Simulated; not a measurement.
**BaAs2Rh2 (I4/mmm): electron–phonon coupling and resistivity**

The plan: relax BaAs2Rh2 (I4/mmm), check its phonons, and, if the lattice is stable, compute its Eliashberg function and ρ(T).

Calculated with an electronic-structure code; DFT PBEsol, scalar-relativistic, plane waves, PAW.

**What experiment says.**

“Single crystal growth and physical properties of the layered arsenide BaRh2As2” (2008, arxiv:0808.3116) reports for BaRh2As2, by heat capacity (three crystals grown from Pb flux, total 3.2 mg): Sommerfeld coefficient γ (electronic heat capacity coefficient from C/T fit up to 10 K) 4.7 ± 0.9 mJ/(mol K²).

This is a report of a sequence of runs, with most program output left out.

## (1) Starting point

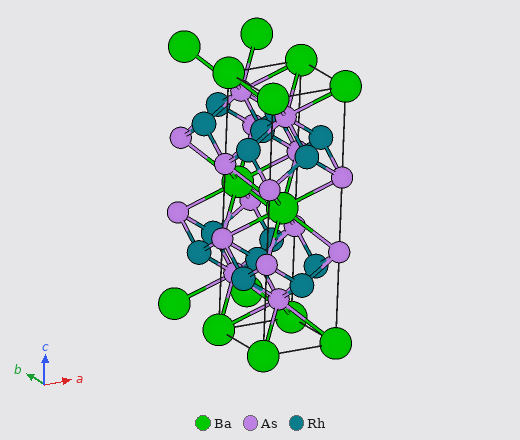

The starting structure, seen slightly off an axis (barium green, arsenic purple, rhodium blue). 1×2×1 cells are drawn. This picture shows the conventional cell, with its axes. Some periodic images of atoms are drawn too.

## (2) Relaxing cell and atoms

Lattice constant and positions set the bands and the force constants, so the cell is relaxed first.

The input, input.yaml:

```yaml
crystal:
  lattice:
    - [-2.0306114045, 2.0306114045, 6.530150366]
    - [2.0306114045, -2.0306114045, 6.530150366]
    - [2.0306114045, 2.0306114045, -6.530150366]
  atoms:
    - { symbol: Ba, position: [0.0, 0.0, 0.0] }
    - { symbol: As, position: [0.35475917, 0.35475917, 0.0] }
    - { symbol: As, position: [0.64524083, 0.64524083, 0.0] }
    - { symbol: Rh, position: [0.75, 0.25, 0.5] }
    - { symbol: Rh, position: [0.25, 0.75, 0.5] }
kpoints:
  mp_grid: { grid: [8, 8, 8] }
hamiltonian:
  xc: pbesol
scf:
  occupations: { method: gaussian, width: 0.1 }
output:
  forces: true
  stress: true
  eigenvalues: true
relax:
  adjacent_minimum: "off"
  f_tol: 0.005
  max_steps: 80
  cell: { stress_tol: 0.05 }
```

Command:

```bash
$ dft run input.yaml --threads 16 --pin off --max-ram 61440MiB --backend cuda --events-out ev --progress --plain --runs-dir out
```

It took 7 s on 1 × NVIDIA GB200 with 16 threads of Arm Neoverse V2, shared host; peak memory 1.1 GiB; 19 s of CPU time.

Step by step:

| step | energy less that of the first step (eV) | largest force component (eV/Å) | pressure (GPa) | volume (Å³) |
| --- | --- | --- | --- | --- |
| 1 | 0.0000 | 0.0385 | -3.24 | 107.71 |
| 2 | -0.0335 | 0.2187 | 1.55 | 100.95 |
| 3 | -0.0498 | 0.0079 | -0.15 | 103.38 |
| 4 | -0.0500 | 0.0014 | -0.01 | 103.17 |
| 5 | -0.0490 | 0.0012 | -0.01 | 103.17 |
| 6 | -0.0490 | 0.0218 | 0.08 | 103.12 |
| 7 | -0.0491 | 0.0002 | 0.00 | 103.15 |
| 8* | -0.0491 | 0.0002 | 0.00 | 103.15 |

Relaxation steps marked * repeat the geometry before them on a plane-wave basis chosen anew for their cell, so energy and pressure can jump there. The log counts 2 steps on a newly chosen plane-wave basis, not all of them marked here; energy and pressure can jump at such steps. Relaxation step 6 was tried and not accepted.

The run keeps the 16 symmetry operations that it works with, so distortions that break them were not tested.

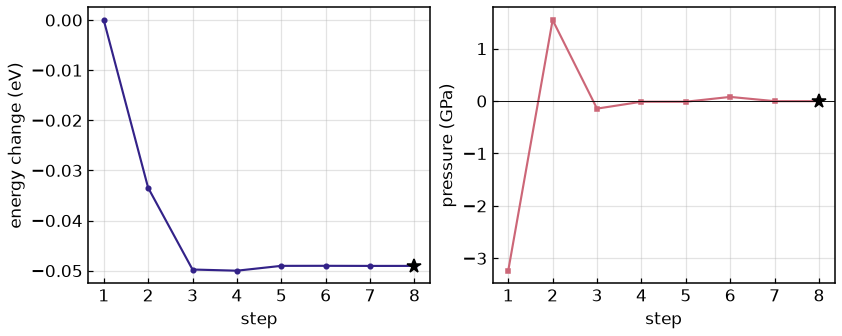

Energy and pressure along the relaxation. Stars mark steps on a basis chosen anew.

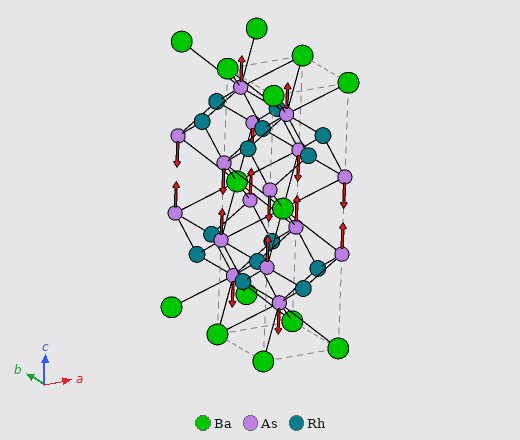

Displacements in the relaxation, exaggerated, measured against the changing cell; the longest in the cell stands for 0.04 Å. 1×2×1 conventional cells are drawn. Some periodic images of atoms are drawn too.

| conventional cell, symmetrised | before | after | change |
| --- | --- | --- | --- |
| a (Å) | 4.061 | 4.015 | -1.1 % |
| b (Å) | 4.061 | 4.015 | -1.1 % |
| c (Å) | 13.060 | 12.797 | -2.0 % |
| volume (Å³/atom) | 21.54 | 20.63 | -4.2 % |

The atoms that moved most (Å, as changes of fractional coordinates times the final cell):

| atom | dx | dy | dz | length |
| --- | --- | --- | --- | --- |
| As2 | 0.000 | 0.000 | 0.038 | 0.038 |
| As3 | 0.000 | 0.000 | -0.038 | 0.038 |

The relaxed structure:

```xyz
5
Lattice="-2.0076 2.0076 6.3985 2.0076 -2.0076 6.3985 2.0076 2.0076 -6.3985" Properties=species:S:1:pos:R:3 pbc="T T T"
Ba    0.0000    0.0000    0.0000
As    0.0000    0.0000    4.5781
As    0.0000    0.0000    8.2190
Rh    0.0000    2.0076    3.1993
Rh    2.0076    0.0000    3.1993
```

This step gave:

- pressure: -0.002745 GPa
- volume per atom: 20.63 Å³/atom
- metallic on mesh: yes
- gap on the k-mesh: 0 eV

The largest force is now 1.9e-4 eV/Å and the largest stress component 0.022 GPa.

## (3) Relaxing tightly for phonons

Phonons are second derivatives about the minimum, so the remaining forces must be small: the thresholds are tightened.

The input, input.yaml:

```yaml
crystal:
  lattice:
    - [-2.0075831725, 2.0075831725, 6.3985251395]
    - [2.0075831725, -2.0075831725, 6.3985251395]
    - [2.0075831725, 2.0075831725, -6.3985251395]
  atoms:
    - { symbol: Ba, position: [0.0, 0.0, 0.0] }
    - { symbol: As, position: [0.3577429501, 0.3577429501, 0.0] }
    - { symbol: As, position: [0.6422570499, 0.6422570499, 0.0] }
    - { symbol: Rh, position: [0.75, 0.25, 0.5] }
    - { symbol: Rh, position: [0.25, 0.75, 0.5] }
kpoints:
  mp_grid: { grid: [10, 10, 10] }
hamiltonian:
  xc: pbesol
scf:
  occupations: { method: methfessel_paxton, width: 0.2 }
output:
  forces: true
  stress: true
  eigenvalues: true
relax:
  adjacent_minimum: "off"
  f_tol: 0.001
  max_steps: 60
  cell: { stress_tol: 0.01 }
```

Run time: 3.6 s. Hardware: 1 × NVIDIA GB200 with 16 threads; peak memory 1.2 GiB; 11 s of CPU time.

Little changed from the start: no atom moved by 0.005 Å and no cell edge by 0.1 %.

This step gave:

```
pressure        : -0.002865 GPa
volume per atom : 20.64 Å³/atom
```

The largest force is now 9.9e-4 eV/Å and the largest stress component 0.0043 GPa, small enough for phonons.

## (4) Coupling and resistivity: q 3×3×3, k 9×9×9, scattering 16×16×16

Phonons, couplings and the Boltzmann equation in one run.

The input, input.yaml:

```yaml
crystal:
  lattice:
    - [-2.0074897223, 2.0074897223, 6.4007207375]
    - [2.0074897223, -2.0074897223, 6.4007207375]
    - [2.0074897223, 2.0074897223, -6.4007207375]
  atoms:
    - { symbol: Ba, position: [0.0, 0.0, 0.0] }
    - { symbol: As, position: [0.3577708587, 0.3577708587, 0.0] }
    - { symbol: As, position: [0.6422291413, 0.6422291413, 0.0] }
    - { symbol: Rh, position: [0.75, 0.25, 0.5] }
    - { symbol: Rh, position: [0.25, 0.75, 0.5] }
kpoints:
  mp_grid: { grid: [9, 9, 9] }
hamiltonian:
  xc: pbesol
scf:
  occupations: { method: methfessel_paxton, width: 0.2 }
output:
  eigenvalues: true
phonons:
  method: dfpt
  qmesh: [3, 3, 3]
  temperatures: { t_max: 1000, t_step: 50 }
  qpath:
    path:
      - [0.0, 0.0, 0.0]
      - [0.0, 0.0, 0.5]
      - [0.25, 0.25, 0.25]
      - [0.0, 0.5, 0.0]
      - [0.0, 0.0, 0.0]
      - [0.5, 0.5, -0.5]
    npoints: 6
  electrical_resistivity:
    mesh: [16, 16, 16]
    temperatures: [20.0, 50.0, 80.0, 100.0, 150.0, 200.0, 273.0, 300.0, 400.0, 500.0, 600.0, 800.0]
  superconductivity: { mesh: [16, 16, 16] }
```

Wall time 1.7 min (1 × NVIDIA GB200 with 16 threads); peak memory 8.7 GiB; 14 min of CPU time.

This step gave:

```yaml
zero_point_energy: 0.1415 eV/cell
share_of_imaginary_modes_in_the_plain_interpolation_between_solved_wavevectors: 0
highest_frequency_solved_or_plainly_interpolated: 266.8 cm⁻¹
debye_temperature_second_moment: 311 K
resistivity_at_300_k: 35.66 μΩ cm, mean of the axes
coupling_constant_lambda: 0.4745
density_of_states_at_the_fermi_level: 1.569 states/eV a spin and cell
log_mean_phonon_energy_omega_log: 12.91 meV
transport_coupling_constant_lambda_tr: 0.5258, 0.5258, 0.5248 (xx, yy, zz)
drude_plasma_energy: 4.099, 4.099, 4.173 eV (xx, yy, zz)
resistivity_times_mean_free_path: 14.23, 14.23, 15.09 × 10⁻¹⁶ Ω m² (xx, yy, zz)
second_moment_phonon_energy_omega: 16.21 meV
```

Resistivity, by row:

| T (K) | ρ_xx (μΩ cm) | ρ_yy | ρ_zz | ρ by Ziman's lowest order, mean | ρ by relaxation times, mean | within 2 % of the coarser mesh |
| --- | --- | --- | --- | --- | --- | --- |
| 20 | 0.1433 | 0.1433 | 0.1554 | 0.2408 | 0.1519 | no |
| 50 | 2.618 | 2.618 | 2.699 | 3.063 | 2.655 | no |
| 80 | 6.498 | 6.498 | 6.624 | 7.054 | 6.59 | no |
| 100 | 9.258 | 9.258 | 9.373 | 9.826 | 9.379 | no |
| 150 | 16.09 | 16.09 | 16.15 | 16.68 | 16.27 | no |
| 200 | 22.7 | 22.7 | 22.75 | 23.37 | 22.95 | no |
| 273 | 32.14 | 32.14 | 32.25 | 33.01 | 32.52 | no |
| 300 | 35.61 | 35.61 | 35.76 | 36.56 | 36.04 | no |
| 400 | 48.43 | 48.43 | 48.82 | 49.75 | 49.08 | no |
| 500 | 61.3 | 61.3 | 62.07 | 63.07 | 62.22 | no |
| 600 | 74.28 | 74.28 | 75.6 | 76.61 | 75.52 | no |
| 800 | 100.6 | 100.6 | 103.7 | 104.6 | 102.7 | no |

By its own test the run is not converged in the mesh. λ = 0.474 and 35.7 μΩ cm at 300 K. The run's own test puts 19 % between its two finest meshes on the component of the resistivity at 300 K that moves most, so it is not converged.

[end of part 1 of 2]

[Logs are printed without paths, hosts, clocks, repeated set-up lines and the standing remarks that a program may print on its own settings, such as how far it seeks lower states.]

[Hosts, paths, dates, database ids (printed as entryN), source tags and the programs' standing remarks are cut or masked in the printed files.]
